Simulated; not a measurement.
## MgPd: single-point calculation

MgPd (Pm-3m, 2 atoms in the cell), computed with DFT, PBE, plane waves, PAW, Ueff = 8 eV on Pd d, no spin polarisation.

The structure derives from an entry of the Crystallography Open Database. Figures and captions count atoms from 1; the log counts them from 0 in places.

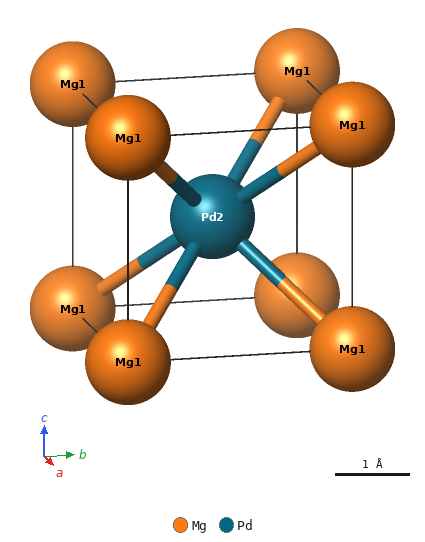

The input geometry (ball-and-stick view of the cell of the calculation, seen slightly off an axis; atoms are numbered from 1 in the order of the input). An atom can appear more than once, as a periodic image. Near neighbours in the periodic cell (some may lie outside the picture): Mg has 8 Pd at 2.74 Å; Pd has 8 Mg at 2.74 Å.

### Input file
```yaml
crystal:
  lattice:
    - [3.1600001335, 0.0, 0.0]
    - [0.0, 3.1600001335, 0.0]
    - [0.0, 0.0, 3.1600001335]
  atoms:
    - { symbol: Mg, position: [0.0, 0.0, 0.0] }
    - { symbol: Pd, position: [0.5, 0.5, 0.5] }
basis:
  ecutwfc: 420
  ecutrho_ratio: 4
kpoints:
  mp_grid: { grid: [10, 10, 10] }
hamiltonian:
  xc: pbe
  hubbard: { sites: [{ species: Pd, l: d, u_eff: 8.0 }], double_counting: fll }
scf:
  occupations: { method: gaussian, width: 0.05 }
output:
  forces: true
  stress: true
```

Run on 4 threads of Arm Neoverse V1, 24 GiB of memory available, shared host.

Launched with:
```bash
dft run input.yaml --threads 4 --pin off --max-ram 9216MiB --backend cpu --events-out ev --progress --plain --runs-dir out
```

### Output
```
Mg: projections on atomic orbitals take those of the free atom [He] 2s2 2p6 3s2, of charge +0.00 (hamiltonian.pseudopotentials.projection_atoms); the dataset's partial waves leave at most 2.0e-8 of an orbital's norm unspanned inside its sphere
Pd: projections on atomic orbitals take those of the free atom [Ar 3d10] 4s2 4p6 4d10, of charge +0.00 (hamiltonian.pseudopotentials.projection_atoms); the dataset's partial waves leave at most 1.0e-5 of an orbital's norm unspanned inside its sphere
Engine: dft, aarch64-unknown-linux-gnu
Pseudopotentials: kind: paw
Pseudopotential: Mg, paw, valence charge 10, recommended cutoff 420 eV (normal), Mg.paw
Pseudopotential: Pd, paw, valence charge 18, recommended cutoff 420 eV (normal), Pd.paw
Functional definition: PBE
  parameter kappa = 0.804
  parameter beta = 0.06672455060314922
  exchange = pbe_x(kappa = kappa, mu = beta*pi^2/3)
  correlation = pbe_c(beta = beta)
Crystal: 2 atoms, lattice volume = 31.554 Å³
Basis set: ecut = 420 eV, 619 PW (Γ), exchange–correlation on 48×48×48 points (8 copies of the dense FFT grid, shifted against one another)
Bands: 18, of which v1, the nominal top of the filled ones, is band 14 counted from 1 (13 counted from 0)
Symmetry: 48 space group operations
Space group: Pm-3m (ITA 221), of the structure as read, at distance tolerance 3.2e-5 Å
k-points: 56 of 1000
Non-local potential: Mg, projectors of the file, l = 0: 3, l = 1: 2, l = 2: 1
Non-local potential: Pd, projectors of the file, l = 0: 2, l = 1: 2, l = 2: 2, l = 3: 1
PAW form: soft (Blöchl's): semilocal exchange-correlation on the pseudo side does not see the compensation charge
PAW one-centre angular grid: Mg, 110 points (default); XC on 64 Gauss nodes
PAW one-centre angular grid: Pd, 590 points (default); XC on 64 Gauss nodes
Initial density: superposition of atomic densities (chi_scale 0.1, normalization cell, long waves kept (reshape's long-wave potential 0.00 eV rms))
Initial wavefunctions: pseudopotential atomic-orbital guess
Functional: x = pbe(κ = 0.804, μ = 0.2195149727645171), c = pbe(β = 0.06672455060314922)
SCF iter   1: F=—  HF=-8899.860669 eV  |F-HF|=—  |Δ(HF+E_count)|=         —  Δρ=1.61e-1  dr2=1.08e1  ethr=3.10e-3  ⟨swp⟩=5.4  Hψ=4756  notcnv=0
preconditioner: auto → none  [insulator: Δε(μ)=0.072 eV  Ē_g=10.513 eV  σ=0.050 eV  W_gap=0.64  n_scr=6 (ndim 8)  ℏωp=22.9 eV  f_vac=0.000  D(μ)=0.58/eV (n_scr^D=0)  ε∞_Penn≈5.7]
SCF iter   2: F=—  HF=-8899.017125 eV  |F-HF|=—  |Δ(HF+E_count)|=   8.44e-1  Δρ=1.35e-1  dr2=5.86e0  ethr=3.10e-3  ⟨swp⟩=3.9  Hψ=2963  notcnv=0  defer=7
SCF iter   3: F=—  HF=-8897.335553 eV  |F-HF|=—  |Δ(HF+E_count)|=    1.68e0  Δρ=2.00e-2  dr2=5.94e-2  ethr=3.10e-3  ⟨swp⟩=3.0  Hψ=2603  notcnv=0  defer=11
SCF iter   4: F=—  HF=-8897.333651 eV  |F-HF|=—  |Δ(HF+E_count)|=   1.90e-3  Δρ=5.48e-3  dr2=8.13e-3  ethr=2.12e-4  ⟨swp⟩=2.0  Hψ=2253  notcnv=0  defer=10
SCF iter   5: F=—  HF=-8897.333179 eV  |F-HF|=—  |Δ(HF+E_count)|=   4.72e-4  Δρ=5.72e-4  dr2=4.70e-5  ethr=2.90e-5  ⟨swp⟩=2.0  Hψ=1494  notcnv=0  defer=10
SCF iter   6: F=—  HF=-8897.333224 eV  |F-HF|=—  |Δ(HF+E_count)|=   4.53e-5  Δρ=7.00e-5  dr2=1.35e-6  ethr=1.68e-7  ⟨swp⟩=2.8  Hψ=1719  notcnv=0  defer=10
SCF iter   7: F=-8897.333225 eV  HF=-8897.333225 eV  |F-HF|=2.06e-9  |Δ(HF+E_count)|=   9.46e-7  Δρ=7.91e-6  dr2=1.46e-8  ethr=3.57e-10  ⟨swp⟩=4.5  Hψ=3182  notcnv=0
SCF 1 converged in 7 iterations: F = -8897.333225 eV  dr2 = 1.46e-8
  greatest PAW one-centre occupation: 1.000 electrons in one spin orbital (limit 2), on the Mg atom at site 0 (counted from 0), in its partial waves of l = 0
SCF converged after 7 iterations
Free energy (F): -8897.333225 eV
Harris-Foulkes:  -8897.333225 eV  (|F-HF|=2.06e-9)
Internal energy: -8897.332279 eV  (E = F + TS)
E sigma→0 (E₀):  -8897.332752 eV
Entropy (-TS):   -0.000946 eV (-0.473 meV/atom)
Fermi energy:    13.487665 eV
--- Per-component energies (eV) ---
  E_band       = -552.237273
  E_kinetic    = 596.558636
  E_local      = -3518.472744  (includes V_loc(G=0)·N_el)
  E_nonlocal   = 313.722161
  E_hartree    = 1352.842935
  E_xc         = -199.402731
  E_vxc        = -251.284814  (∫ρ·V_xc dr)
  E_hubbard    = 0.566157  (on-site DFT+U / exact-exchange correction)
  E_vhub       = -38.293543  (the Hubbard potential's part of the band-sum identity)
  E_paw        = -4044.395336  (= ΣΔE_a)
  E_vpaw       = -360.159166  (= ΣTr[D̂ρ^β])
  E_aug_tail   = 0.000195  (compensation charges beyond the density's cutoff)
  E_ewald      = -3398.751552
  E_smearing   = -0.000946  (= −TS)
  E_closure    = -0.000000  (closes the sum)
  Σ components = -8897.333225   (vs F -8897.333225, Δ=0.00e0)
--- Forces (eV/Å), atoms counted from 1 ---
  atom   1  Mg    -0.00000000    -0.00000000     0.00000000
  atom   2  Pd     0.00000000     0.00000000     0.00000000
  max |Σ_I F_I| component: 6.21e-29 eV/Å
--- Stress (GPa, compression-positive) ---
        2.484190       0.000000       0.000000
       -0.000000       2.484190       0.000000
        0.000000       0.000000       2.484190
  P = ⅓ Tr σ = 2.4842 GPa (24.842 kbar)
Occupation matrices written to [file]
```

### Key numbers

```csv
quantity,value
outcome,converged
space group (tolerance 0.01 Å),Pm-3m (221)
electrons treated,28
free energy,−8897.3332 eV
Fermi energy,13.488 eV
pressure,2.48 GPa
largest force (length of the vector),under 0.001 eV/Å
wall time,1.1 s (CPU time 3.5 s)
peak memory,0.31 GiB
```

### Notes

Settings chosen away from the usual ones: hamiltonian.hubbard = {"sites": [{"species": "Pd", "l": "d", "u_eff": 8.0}], "double_counting": "fll"}.
